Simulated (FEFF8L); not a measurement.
# Bi₂Pd: extended fine structure at the Bi L₃ edge

Froodite (Bi₂Pd) in the monoclinic space group C2/m, with a = 12.740 Å, b = 4.250 Å, c = 5.665 Å and β = 102.6°. The EXAFS of one Bi site was computed with FEFF from the structure: scattering paths within 5.9 Å, amplitude factor 1. Left: the oscillations, weighted by k². Right: the size of their Fourier transform over k from 3 to 14.5 1/Å. Ticks at the foot mark the neighbours' distances.

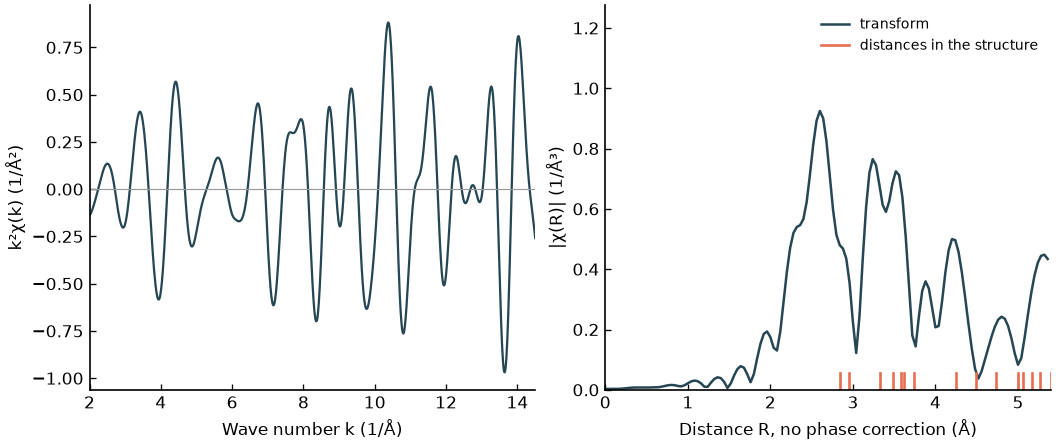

The nearest neighbours are two Pd at 2.84 Å, one Pd at 2.95 Å, one Bi at 3.32 Å and one Bi at 3.49 Å. The transform's peaks needn't stand at these distances: no phase correction is made, shells interfere, scattering over several neighbours adds peaks of its own, and a heavy neighbour alone can give two peaks. The crystal has two inequivalent Bi sites, over which a measurement averages. The highest peak lies at 2.60 Å. Thermal motion is put in for 20 K by a Debye model, whose Debye temperature of 180 K is assumed. As all pairs share one Debye temperature, stiff bonds come out too soft and soft ones too stiff.

Cost of the run (FEFF8L, EXAFS paths, Bi2Pd, core hole full): 8.3 s of wall time on 1 thread of Intel Xeon Platinum 8259CL at 2.50GHz (Skylake/Cascade Lake), shared host.
